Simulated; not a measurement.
Run report: TlS, single-point calculation

- system: TlS (I4/mcm, 8 atoms in the cell)
- method: DFT PBE, scalar-relativistic, plane waves, PAW, no spin polarisation

The structure derives from an entry of the Crystallography Open Database. Figures and captions count atoms from 1; the log counts them from 0 in places.

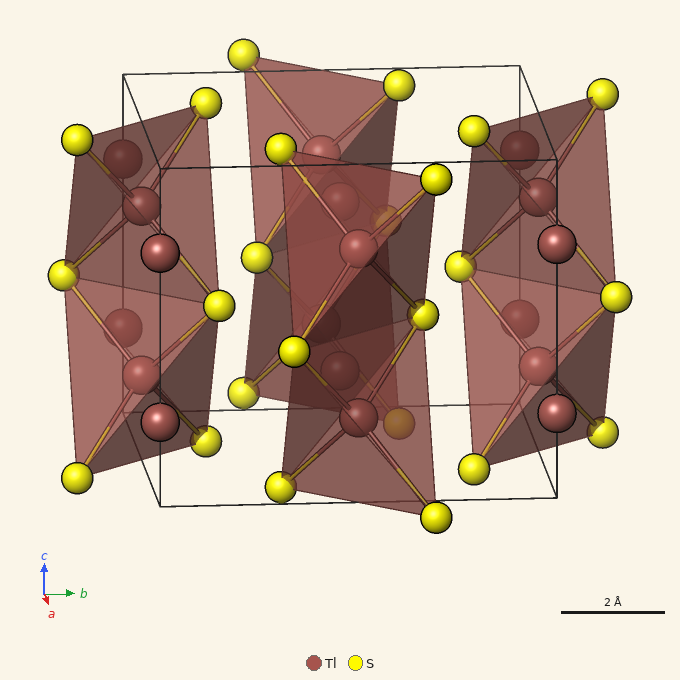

*The input geometry (polyhedral view of the cell 2 times as large as that of the calculation, set on its symmetry axes, seen at an oblique angle; polyhedra are completed across the faces of the cell).*

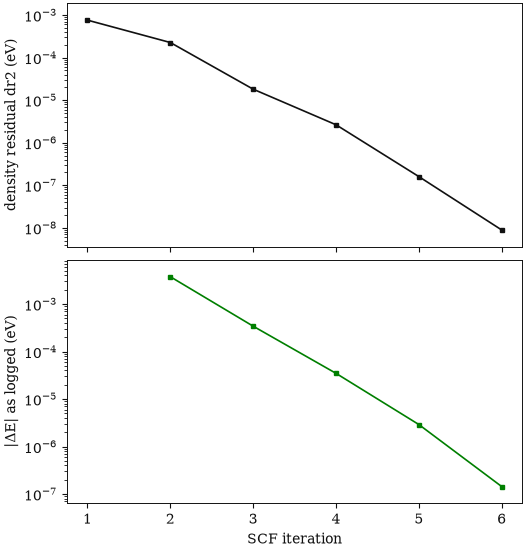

*Convergence of the self-consistent field: density residual dr2 and size of the energy change against the SCF iteration.*

The residual falls at every step.

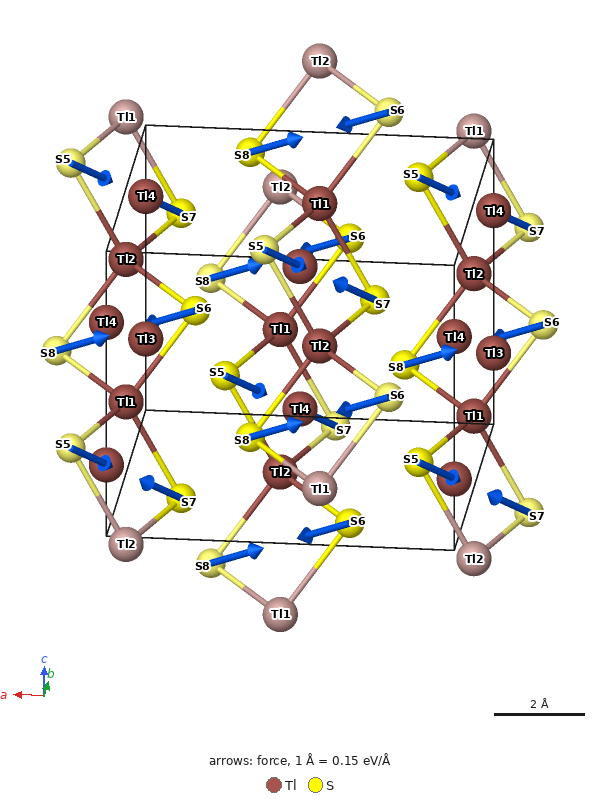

*Forces on the atoms as blue arrows (ball-and-stick view of the cell 2 times as large as that of the calculation, set on its symmetry axes, seen at an oblique angle; neighbours outside the cell are drawn fainter; atoms are numbered from 1 in the order of the input).*

The largest act on all 4 S atoms (0.23 eV/Å). The geometry is not a stationary point of this energy.

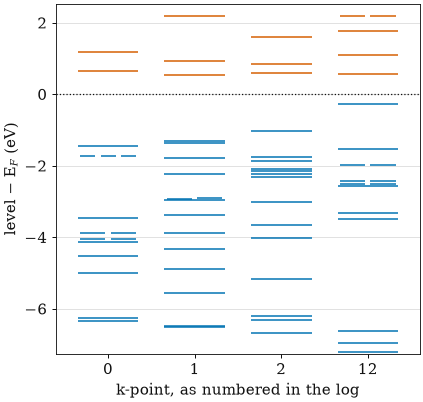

*Kohn–Sham levels near the Fermi level (dotted) at the few k-points that the log prints; levels within 0.02 eV of each other stand side by side.*

Among these points the highest filled and lowest empty levels are 0.81 eV apart; the gap on the full mesh, 0.57 eV, has an edge at a point that isn't printed.

These pictures come from the run below.

**Input file**
```yaml
crystal:
  lattice:
    - [-3.8929999597, 3.8929999597, 3.3999999648]
    - [3.8929999597, -3.8929999597, 3.3999999648]
    - [3.8929999597, 3.8929999597, -3.3999999648]
  atoms:
    - { symbol: Tl, position: [0.75, 0.25, 0.5] }
    - { symbol: Tl, position: [0.25, 0.75, 0.5] }
    - { symbol: Tl, position: [0.25, 0.25, 0.0] }
    - { symbol: Tl, position: [0.75, 0.75, 0.0] }
    - { symbol: S, position: [0.679, 0.179, 0.858] }
    - { symbol: S, position: [0.179, 0.321, 0.5] }
    - { symbol: S, position: [0.321, 0.821, 0.142] }
    - { symbol: S, position: [0.821, 0.679, 0.5] }
basis:
  ecutwfc: 420
kpoints:
  mp_grid: { grid: [4, 4, 4] }
hamiltonian:
  xc: pbe
scf:
  occupations: { method: gaussian, width: 0.1 }
output:
  forces: true
  stress: true
  eigenvalues: true
```

Launched with:
```bash
dft run input.yaml --threads 4 --pin off --max-ram 10240MiB --backend cpu --events-out ev --progress --plain --runs-dir out
```

**Output**
```
Engine: dft, aarch64-unknown-linux-gnu
Pseudopotentials: kind: paw
Pseudopotential: Tl, paw, valence charge 13, recommended cutoff 420 eV (normal), Tl.paw
Pseudopotential: S, paw, valence charge 6, recommended cutoff 420 eV (normal), S.paw
Functional definition: PBE
  parameter kappa = 0.804
  parameter beta = 0.06672455060314922
  exchange = pbe_x(kappa = kappa, mu = beta*pi^2/3)
  correlation = pbe_c(beta = beta)
Crystal: 8 atoms, lattice volume = 206.114 Å³
Basis set: ecut = 420 eV, 4039 PW (Γ), exchange–correlation on 90×90×90 points (8 copies of the dense FFT grid, shifted against one another)
Bands: 46, of which v1, the nominal top of the filled ones, is band 38 counted from 1 (37 counted from 0)
Symmetry: 16 space group operations
Space group: I4/mcm (ITA 140), of the structure as read, at distance tolerance 5.9e-5 Å
k-points: 13 of 64
Non-local potential: Tl, projectors of the file, l = 0: 2, l = 1: 2, l = 2: 2, l = 3: 1
Non-local potential: S, projectors of the file, l = 0: 2, l = 1: 2, l = 2: 2
PAW form: soft (Blöchl's): semilocal exchange-correlation on the pseudo side does not see the compensation charge
PAW one-centre angular grid: Tl, 590 points (default); XC on 64 Gauss nodes
PAW one-centre angular grid: S, 110 points (default); XC on 64 Gauss nodes
Initial density: superposition of atomic densities (neutral atoms: chi_scale 0, normalization atom), corrected by the library's trained network
Initial wavefunctions: pseudopotential atomic-orbital guess
Functional: x = pbe(κ = 0.804, μ = 0.2195149727645171), c = pbe(β = 0.06672455060314922)
SCF iter   1: F=—  HF=-49386.401580 eV  |F-HF|=—  |Δ(HF+E_count)|=         —  Δρ=8.27e-4  dr2=7.58e-4  ethr=1.77e-3  ⟨swp⟩=6.2  Hψ=2248  notcnv=0
preconditioner: auto → Resta (q_TF=auto, 2.310 Å⁻¹)  ε∞=5.0  [insulator: Δε(μ)=0.567 eV  Ē_g=11.330 eV  σ=0.100 eV  W_gap=1.00  n_scr=46 (ndim 8)  ℏωp=22.5 eV  f_vac=0.000  D(μ)=0.00/eV (n_scr^D=0)  ε∞_Penn≈5.0]
SCF iter   2: F=—  HF=-49386.405344 eV  |F-HF|=—  |Δ(HF+E_count)|=   3.76e-3  Δρ=4.49e-4  dr2=2.26e-4  ethr=9.97e-7  ⟨swp⟩=2.6  Hψ=1221  notcnv=0
SCF iter   3: F=—  HF=-49386.405686 eV  |F-HF|=—  |Δ(HF+E_count)|=   3.42e-4  Δρ=1.07e-4  dr2=1.81e-5  ethr=2.97e-7  ⟨swp⟩=2.0  Hψ=1065  notcnv=0
automatic band count: iteration 3 solves 45 bands in place of 46: the levels show a gap, and the empty bands left out lie too high to hold charge; the band table lists the bands solved (type scf.n_extra_bands for more)
SCF iter   4: F=—  HF=-49386.405721 eV  |F-HF|=—  |Δ(HF+E_count)|=   3.48e-5  Δρ=3.60e-5  dr2=2.64e-6  ethr=2.39e-8  ⟨swp⟩=2.6  Hψ=1052  notcnv=0
SCF iter   5: F=—  HF=-49386.405724 eV  |F-HF|=—  |Δ(HF+E_count)|=   2.91e-6  Δρ=7.56e-6  dr2=1.60e-7  ethr=3.47e-9  ⟨swp⟩=2.1  Hψ=1059  notcnv=0
SCF iter   6: F=-49386.405724 eV  HF=-49386.405724 eV  |F-HF|=3.27e-10  |Δ(HF+E_count)|=   1.44e-7  Δρ=1.95e-6  dr2=8.91e-9  ethr=1.32e-10  ⟨swp⟩=6.8  Hψ=2174  notcnv=0
SCF 1 converged in 6 iterations: F = -49386.405724 eV  dr2 = 8.91e-9
  greatest PAW one-centre occupation: 0.966 electrons in one spin orbital (limit 2), on the Tl atom at site 3 (counted from 0), in its partial waves of l = 2
SCF converged after 6 iterations
Free energy (F): -49386.405724 eV
Harris-Foulkes:  -49386.405724 eV  (|F-HF|=3.27e-10)
Internal energy: -49386.405722 eV  (E = F + TS)
E sigma→0 (E₀):  -49386.405723 eV
Entropy (-TS):   -0.000002 eV (-0.000 meV/atom)
Fermi energy:    7.765128 eV
--- Per-component energies (eV) ---
  E_band       = -62.679380
  E_kinetic    = 1761.994429
  E_local      = -4485.257140  (includes V_loc(G=0)·N_el)
  E_nonlocal   = 1386.498387
  E_hartree    = 1654.180517
  E_xc         = -1305.998853
  E_vxc        = -911.443673  (∫ρ·V_xc dr)
  E_paw        = -43065.803320  (= ΣΔE_a)
  E_vpaw       = -1122.834131  (= ΣTr[D̂ρ^β])
  E_aug_tail   = 0.000142  (compensation charges beyond the density's cutoff)
  E_ewald      = -5332.019884
  E_smearing   = -0.000002  (= −TS)
  E_closure    = -0.000000  (closes the sum)
  Σ components = -49386.405724   (vs F -49386.405724, Δ=0.00e0)
--- Forces (eV/Å), atoms counted from 1 ---
  atom   1  Tl     0.00000000     0.00000000     0.00000000
  atom   2  Tl     0.00000000     0.00000000     0.00000000
  atom   3  Tl    -0.00000000    -0.00000000     0.00000000
  atom   4  Tl    -0.00000000    -0.00000000     0.00000000
  atom   5  S     -0.16045376    -0.16045376     0.00000000
  atom   6  S      0.16045376    -0.16045376     0.00000000
  atom   7  S      0.16045376     0.16045376     0.00000000
  atom   8  S     -0.16045376     0.16045376    -0.00000000
  max |Σ_I F_I| component: 2.78e-17 eV/Å
--- Stress (GPa, compression-positive) ---
        1.452405      -0.000000       0.000000
       -0.000000       1.452405       0.000000
        0.000000       0.000000       2.184499
  P = ⅓ Tr σ = 1.6964 GPa (16.964 kbar)
--- Band table (eV; the first three rows and the last of 13) ---
  k-point 0: bands = ["-5.8807", "-5.4487", "-5.4487", "-5.3480", "-4.2096", "-3.9856", "-3.9451", "-3.9173", "-3.9173", "-3.8763", "-3.6791", "-3.5758", "-3.4584", "-3.4584", "-3.3830", "-3.2037", "-3.2032", "-3.1966", "-3.1312", "-3.1312", "-3.0212", "-2.9372", "-2.8049", "-2.8049", "1.4213", "1.4935", "2.7543", "3.2322", "3.6299", "3.7138", "3.7138", "3.8787", "3.8787", "4.3112", "6.0225", "6.0272", "6.0272", "6.3116", "8.4006", "8.9414", "10.6155", "11.8376", "11.8376", "12.5623", "12.5623"]
  k-point 1: bands = ["-5.7811", "-5.4619", "-5.4387", "-5.3086", "-4.1811", "-3.9932", "-3.9325", "-3.9180", "-3.9173", "-3.8684", "-3.6723", "-3.5760", "-3.5099", "-3.4275", "-3.4103", "-3.2489", "-3.2085", "-3.2027", "-3.1334", "-3.1316", "-3.0314", "-2.9847", "-2.9548", "-2.8459", "1.2549", "1.2787", "2.2115", "2.8623", "3.4474", "3.8705", "4.3804", "4.8071", "4.8352", "4.8531", "5.5418", "5.9753", "6.3924", "6.4544", "8.3136", "8.7069", "9.9405", "11.4008", "11.5535", "11.6548", "12.2596"]
  k-point 2: bands = ["-5.6231", "-5.5384", "-5.4286", "-5.2538", "-4.1346", "-4.0008", "-3.9190", "-3.9189", "-3.9173", "-3.8604", "-3.6651", "-3.5762", "-3.5339", "-3.5247", "-3.3746", "-3.3121", "-3.2140", "-3.2090", "-3.1357", "-3.1321", "-3.0898", "-3.0416", "-3.0167", "-2.8919", "1.0759", "1.4461", "1.5528", "2.5866", "3.7560", "4.0950", "4.7394", "5.4495", "5.5435", "5.6083", "5.6766", "5.9086", "5.9963", "6.7233", "8.3516", "8.6175", "9.3528", "10.3569", "10.5350", "11.0904", "12.1010"]
  k-point 12: bands = ["-5.4968", "-5.4968", "-5.3575", "-5.2324", "-4.0871", "-4.0243", "-3.9428", "-3.9203", "-3.9203", "-3.8833", "-3.6876", "-3.5693", "-3.3877", "-3.3838", "-3.3838", "-3.3344", "-3.3344", "-3.2370", "-3.2064", "-3.1771", "-3.1440", "-3.1332", "-3.1332", "-3.0442", "0.5603", "0.8018", "1.1379", "4.2876", "4.4447", "5.2090", "5.2568", "5.2568", "5.3341", "5.3341", "5.7847", "5.7847", "6.2438", "7.5014", "8.3254", "8.8726", "9.5432", "9.9450", "9.9450", "10.3491", "10.3491"]
```

**Results in brief**

- outcome: converged
- space group (tolerance 0.01 Å): I4/mcm (140)
- electrons treated: 76
- free energy: −49386.4057 eV
- Fermi energy: 7.765 eV
- gap on the k-point mesh: 0.57 eV
- pressure: 1.70 GPa
- largest force (length of the vector): 0.227 eV/Å
- hardware: 4 threads of Arm Neoverse V2, 24 GiB of memory available, shared host
- wall time: 1.5 s (CPU time 5.4 s)
- peak memory: 0.58 GiB

Spin–orbit coupling is left out, which matters for Tl.
